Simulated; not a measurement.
# Run report: MgCu3H6Cl2O6, field-gradient calculation (part 1 of 2)

MgCu3H6Cl2O6 (18 atoms in the cell), computed with DFT, PBE, plane waves, PAW, spin-polarised.

Some settings of this run were made unusual or wrong on purpose.

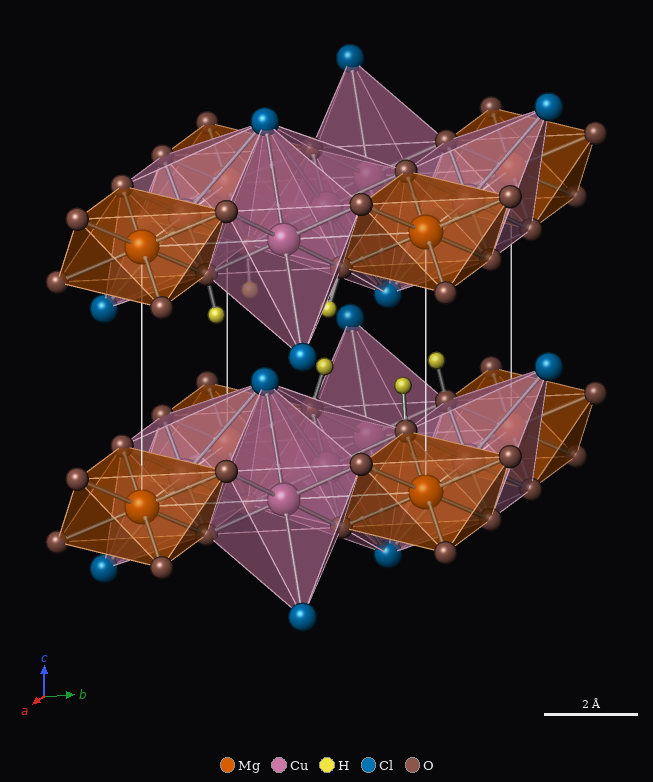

Fig. 1: The structure (polyhedral view of the cell of the calculation, seen slightly off an axis; polyhedra are completed across the faces of the cell). An atom can appear more than once, as a periodic image.

**Input**
```yaml
crystal:
  lattice:
    - [6.2733, 0.0, 0.0]
    - [-3.13665, 5.4328371656, 0.0]
    - [0.0, 0.0, 5.7472]
  atoms:
    - { symbol: Mg, position: [0.0, 0.0, 0.0] }
    - { symbol: Cu, position: [0.5, 0.0, 0.0], spin: 1.0 }
    - { symbol: Cu, position: [0.0, 0.5, 0.0], spin: 1.0 }
    - { symbol: Cu, position: [0.5, 0.5, 0.0], spin: 1.0 }
    - { symbol: H, position: [0.201898628, 0.798101372, 0.3225105491] }
    - { symbol: H, position: [0.201898628, 0.4037972559, 0.3225105491] }
    - { symbol: H, position: [0.5962027441, 0.798101372, 0.3225105491] }
    - { symbol: H, position: [0.798101372, 0.201898628, 0.6774894509] }
    - { symbol: H, position: [0.4037972559, 0.201898628, 0.6774894509] }
    - { symbol: H, position: [0.798101372, 0.5962027441, 0.6774894509] }
    - { symbol: Cl, position: [0.6666666667, 0.3333333333, 0.3815887097] }
    - { symbol: Cl, position: [0.3333333333, 0.6666666667, 0.6184112903] }
    - { symbol: O, position: [0.6498556453, 0.8249278226, 0.1586450415] }
    - { symbol: O, position: [0.1750721774, 0.8249278226, 0.1586450415] }
    - { symbol: O, position: [0.1750721774, 0.3501443547, 0.1586450415] }
    - { symbol: O, position: [0.8249278226, 0.6498556453, 0.8413549585] }
    - { symbol: O, position: [0.8249278226, 0.1750721774, 0.8413549585] }
    - { symbol: O, position: [0.3501443547, 0.1750721774, 0.8413549585] }
magnetization:
  spin_polarized: true
kpoints:
  mp_grid: { grid: [1, 1, 1] }
scf:
  occupations: { method: fermi_dirac, width: 0.02 }
  max_iter: 80
hamiltonian:
  xc: pbe
  pseudopotentials: { kind: paw }
output:
  forces: true
  stress: true
  populations: true
  efg:
    quadrupole_moments_barn: { Mg: 0.1994, Cu: -0.22, H: 0.00285783, Cl: -0.08112, O: -0.02558 }
    contact_densities: true
```

Run on 2 threads of Intel Xeon @ 2.50GHz (Skylake/Cascade Lake), 189 GiB of memory available, shared host.

Run as:
```bash
dft run input.yaml --threads 2 --pin off --max-ram 5120MiB --backend cpu --events-out ev --progress --plain --runs-dir out
```

**The program's output**
```
Engine: dft, x86_64-unknown-linux-gnu
Pseudopotentials: kind: paw
Pseudopotential: Mg, paw, valence charge 10, recommended cutoff 420 eV (normal), Mg.paw
Pseudopotential: Cu, paw, valence charge 19, recommended cutoff 420 eV (normal), Cu.paw
Pseudopotential: H, paw, valence charge 1, recommended cutoff 420 eV (normal), H.paw
Pseudopotential: Cl, paw, valence charge 7, recommended cutoff 420 eV (normal), Cl.paw
Pseudopotential: O, paw, valence charge 6, recommended cutoff 420 eV (normal), O.paw
Functional definition: PBE
  parameter kappa = 0.804
  parameter beta = 0.06672455060314922
  exchange = pbe_x(kappa = kappa, mu = beta*pi^2/3)
  correlation = pbe_c(beta = beta)
Crystal: 18 atoms, lattice volume = 195.875 Å³
Basis set: ecut = 420 eV, 3835 PW (Γ), exchange–correlation on 90×90×80 points (8 copies of the dense FFT grid, shifted against one another)
Bands: 81, of which v1, the nominal top of the filled ones, is band 62 counted from 1 (61 counted from 0)
Symmetry: 12 space group operations
Space group: P-3m1 (ITA 164), of the structure as read, at distance tolerance 5.8e-5 Å
Magnetic group: BNS 164.85 (UNI 1315), of the structure as read, at distance tolerance 5.8e-5 Å
k-points: 1
Non-local potential: Mg, projectors of the file, l = 0: 3, l = 1: 2, l = 2: 1
Non-local potential: Cu, projectors of the file, l = 0: 3, l = 1: 2, l = 2: 3, l = 3: 1
Non-local potential: H, projectors of the file, l = 0: 2, l = 1: 1
Non-local potential: Cl, projectors of the file, l = 0: 2, l = 1: 2, l = 2: 2
Non-local potential: O, projectors of the file, l = 0: 2, l = 1: 2, l = 2: 1
PAW form: soft (Blöchl's): semilocal exchange-correlation on the pseudo side does not see the compensation charge
PAW one-centre angular grid: Mg, 110 points (default); XC on 64 Gauss nodes
PAW one-centre angular grid: Cu, 590 points (default); XC on 64 Gauss nodes
PAW one-centre angular grid: H, 110 points (default); XC on 64 Gauss nodes
PAW one-centre angular grid: Cl, 110 points (default); XC on 64 Gauss nodes
PAW one-centre angular grid: O, 110 points (default); XC on 64 Gauss nodes
Initial density: superposition of atomic densities (chi_scale 0.1, normalization cell, long waves kept (reshape's long-wave potential 0.16 eV rms))
Starting moments: Σ|m| = 3 μB on 3 of 18 sites
Initial wavefunctions: pseudopotential atomic-orbital guess
Functional: x = pbe(κ = 0.804, μ = 0.2195149727645171), c = pbe(β = 0.06672455060314922)
SCF iter   1: F=—  HF=-27468.152246 eV  |F-HF|=—  |Δ(HF+E_count)|=         —  Δρ=1.40e-1 (↑4.47e-2 ↓1.40e-1)  dr2=7.36e1  dr2_m=6.30e0  M=0.250 μB ∫|m|=0.364 μB  β_m=0.30  ethr=3.10e-3  ⟨swp⟩=5.0  Hψ=602  notcnv=0  defer=12
preconditioner: auto → Resta (q_TF=auto, 2.525 Å⁻¹)  ε∞=3.9  [insulator: Δε(μ)=0.084 eV  Ē_g=14.778 eV  σ=0.020 eV  W_gap=0.65  n_scr=58 (ndim 8)  ℏωp=25.3 eV  f_vac=0.073  D(μ)=41.93/eV (n_scr^D=802)  ε∞_Penn≈3.9]
spin=Collinear: Resta preconditioning applied to the charge; magnetization (m = ρ↑ − ρ↓) channel mixes plain (no charge-response kernel on spin).
SCF iter   2: F=—  HF=-27461.840073 eV  |F-HF|=—  |Δ(HF+E_count)|=    6.31e0  Δρ=4.18e-2 (↑4.18e-2 ↓3.64e-2)  dr2=5.87e0  dr2_m=4.54e-1  M=1.991 μB ∫|m|=2.092 μB  β_m=0.30  ethr=3.10e-3  ⟨swp⟩=3.0  Hψ=355  notcnv=0  defer=28
spin-set hold released at iteration 2 (site moments show no strong build): the magnetisation degrees of freedom join the quasi-Newton model from the next iteration; the mixer history was kept
SCF iter   3: F=—  HF=-27460.753111 eV  |F-HF|=—  |Δ(HF+E_count)|=    1.09e0  Δρ=2.69e-2 (↑1.93e-2 ↓2.69e-2)  dr2=2.39e0  dr2_m=3.09e-1  M=2.282 μB ∫|m|=2.372 μB  β_m=0.30  ethr=3.10e-3  ⟨swp⟩=2.5  Hψ=266  notcnv=0  defer=24
SCF iter   4: F=—  HF=-27460.783958 eV  |F-HF|=—  |Δ(HF+E_count)|=   3.08e-2  Δρ=2.04e-2 (↑1.33e-2 ↓2.04e-2)  dr2=8.47e-1  dr2_m=2.76e-1  M=2.996 μB ∫|m|=3.125 μB  β_m=0.45  ethr=1.94e-3  ⟨swp⟩=3.0  Hψ=300  notcnv=0  defer=24
SCF iter   5: F=—  HF=-27461.042536 eV  |F-HF|=—  |Δ(HF+E_count)|=   2.59e-1  Δρ=1.33e-2 (↑5.64e-3 ↓1.33e-2)  dr2=3.34e-1  dr2_m=7.51e-2  M=3.000 μB ∫|m|=3.196 μB  β_m=0.64  ethr=6.88e-4  ⟨swp⟩=2.5  Hψ=207  notcnv=0  defer=24
SCF iter   6: F=—  HF=-27461.110567 eV  |F-HF|=—  |Δ(HF+E_count)|=   6.80e-2  Δρ=3.73e-3 (↑1.35e-3 ↓3.73e-3)  dr2=4.40e-2  dr2_m=5.26e-3  M=3.000 μB ∫|m|=3.261 μB  β_m=0.73  ethr=2.72e-4  ⟨swp⟩=2.0  Hψ=239  notcnv=0  defer=24
SCF iter   7: F=—  HF=-27461.111760 eV  |F-HF|=—  |Δ(HF+E_count)|=   1.19e-3  Δρ=1.34e-3 (↑6.67e-4 ↓1.34e-3)  dr2=8.83e-3  dr2_m=4.17e-4  M=3.000 μB ∫|m|=3.275 μB  β_m=0.86  ethr=3.58e-5  ⟨swp⟩=4.0  Hψ=273  notcnv=0  defer=20
SCF iter   8: F=—  HF=-27461.115323 eV  |F-HF|=—  |Δ(HF+E_count)|=   3.56e-3  Δρ=7.58e-4 (↑4.65e-4 ↓7.58e-4)  dr2=2.80e-3  dr2_m=1.17e-4  M=3.000 μB ∫|m|=3.282 μB  β_m=0.86  ethr=7.18e-6  ⟨swp⟩=3.0  Hψ=242  notcnv=0  defer=20
SCF iter   9: F=—  HF=-27461.115810 eV  |F-HF|=—  |Δ(HF+E_count)|=   4.86e-4  Δρ=3.11e-4 (↑3.11e-4 ↓2.06e-4)  dr2=1.35e-4  dr2_m=9.85e-5  M=3.000 μB ∫|m|=3.286 μB  β_m=0.93  ethr=2.28e-6  ⟨swp⟩=2.5  Hψ=239  notcnv=0  defer=20
SCF iter  10: F=—  HF=-27461.115990 eV  |F-HF|=—  |Δ(HF+E_count)|=   1.80e-4  Δρ=1.37e-4 (↑1.37e-4 ↓9.91e-5)  dr2=1.74e-5  dr2_m=2.19e-5  M=3.000 μB ∫|m|=3.285 μB  β_m=0.96  ethr=1.10e-7  ⟨swp⟩=2.0  Hψ=272  notcnv=0  defer=20
SCF iter  11: F=—  HF=-27461.115928 eV  |F-HF|=—  |Δ(HF+E_count)|=   6.12e-5  Δρ=7.05e-5 (↑3.83e-5 ↓7.05e-5)  dr2=4.16e-6  dr2_m=4.41e-6  M=3.000 μB ∫|m|=3.284 μB  β_m=0.94  ethr=1.42e-8  ⟨swp⟩=2.0  Hψ=292  notcnv=0  defer=20
SCF iter  12: F=—  HF=-27461.115929 eV  |F-HF|=—  |Δ(HF+E_count)|=   1.20e-6  Δρ=8.00e-6 (↑5.48e-6 ↓8.00e-6)  dr2=8.41e-8  dr2_m=5.35e-8  M=3.000 μB ∫|m|=3.284 μB  β_m=0.97  ethr=8.13e-11  ⟨swp⟩=11.5  Hψ=1015  notcnv=0
SCF iter  13: F=—  HF=-27461.115930 eV  |F-HF|=—  |Δ(HF+E_count)|=   2.08e-7  Δρ=1.56e-5 (↑6.76e-6 ↓1.56e-5)  dr2=6.43e-7  dr2_m=4.19e-8  M=3.000 μB ∫|m|=3.283 μB  β_m=0.79  ethr=6.83e-11  ⟨swp⟩=5.0  Hψ=568  notcnv=0
SCF iter  14: F=-27461.115930 eV  HF=-27461.115930 eV  |F-HF|=5.42e-9  |Δ(HF+E_count)|=   1.36e-7  Δρ=2.63e-6 (↑1.01e-6 ↓2.63e-6)  dr2=1.66e-8  dr2_m=1.78e-9  M=3.000 μB ∫|m|=3.283 μB  ethr=6.83e-11  ⟨swp⟩=3.0  Hψ=570  notcnv=0
SCF 1 converged in 14 iterations: F = -27461.115930 eV  dr2 = 1.66e-8
  greatest PAW one-centre occupation: 1.000 electrons in one spin orbital (limit 2), on the Cu atom at site 2 (counted from 0), in its partial waves of l = 0
```

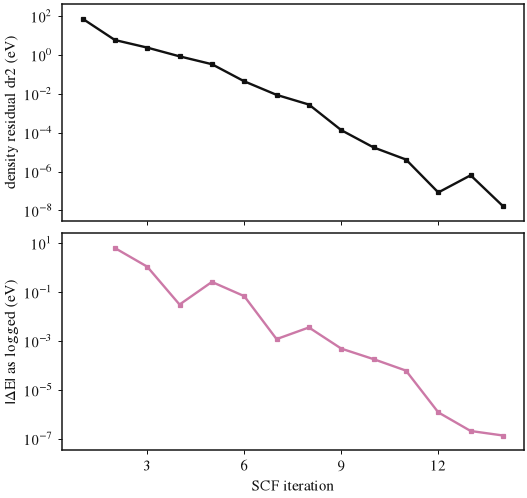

Fig. 2: Convergence of the self-consistent field: density residual dr2 and size of the energy change against the SCF iteration. The residual comes down, with one marked jump up, by a factor of about 8, at step 13.

```
SCF converged after 14 iterations
Magnetization: 3.0000 μB (63.0000 up, 60.0000 down)
Absolute magnetization: 3.2539 μB (∫|ρ↑−ρ↓|, with the PAW one-centre terms)
Spin contamination: 0.0046 ħ² per cell (⟨S²⟩ above its minimum at these occupations)
Per-site moments (μB) at R_I (Å): [(-0.00191023851457887, 0.8701671423009733), (0.6185512429050487, 0.82022017093115), (0.6185512429050487, 0.82022017093115), (0.618551242905048, 0.82022017093115), (-0.000409909269709871, 0.40666132586662296), (-0.00040990926970988205, 0.4066613258666229), (-0.00040990926970986563, 0.4066613258666229), (-0.0004099092697098446, 0.4066613258666232), (-0.0004099092697099226, 0.4066613258666232), (-0.00040990926970993144, 0.4066613258666231), (0.008503721181980837, 0.9160462051267232), (0.008503721181980794, 0.9160462051267234), (0.0832883601022875, 0.4066613258666229), (0.08328836010228767, 0.40666132586662296), (0.08328836010228755, 0.4066613258666229), (0.08328836010228757, 0.4066613258666231), (0.08328836010228771, 0.4066613258666232), (0.08328836010228766, 0.4066613258666232)]
Free energy (F): -27461.115930 eV
Harris-Foulkes:  -27461.115930 eV  (|F-HF|=5.42e-9)
Internal energy: -27461.115930 eV  (E = F + TS)
E sigma→0 (E₀):  -27461.115930 eV
Fermi energy:    5.574143 eV
--- Per-component energies (eV) ---
  E_band       = -2236.189773
  E_kinetic    = 2425.949169
  E_local      = -25569.924261  (includes V_loc(G=0)·N_el)
  E_nonlocal   = 1627.217722
  E_hartree    = 11064.445095
  E_xc         = -1001.779408
  E_vxc        = -1253.671993  (∫ρ·V_xc dr)
  E_paw        = -7553.333962  (= ΣΔE_a)
  E_vpaw       = -1594.667835  (= ΣTr[D̂ρ^β])
  E_aug_tail   = 0.009392  (compensation charges beyond the density's cutoff)
  E_ewald      = -8453.699676
  E_smearing   = -0.000000  (= −TS)
  E_closure    = -0.000000  (closes the sum)
  Σ components = -27461.115930   (vs F -27461.115930, Δ=0.00e0)
```

The run behind this (18 atoms in its input) took 11 s of wall time on 2 threads of Intel Xeon at 2.5 GHz (Skylake/Cascade Lake). The machine was shared with other jobs. The program was a development build.
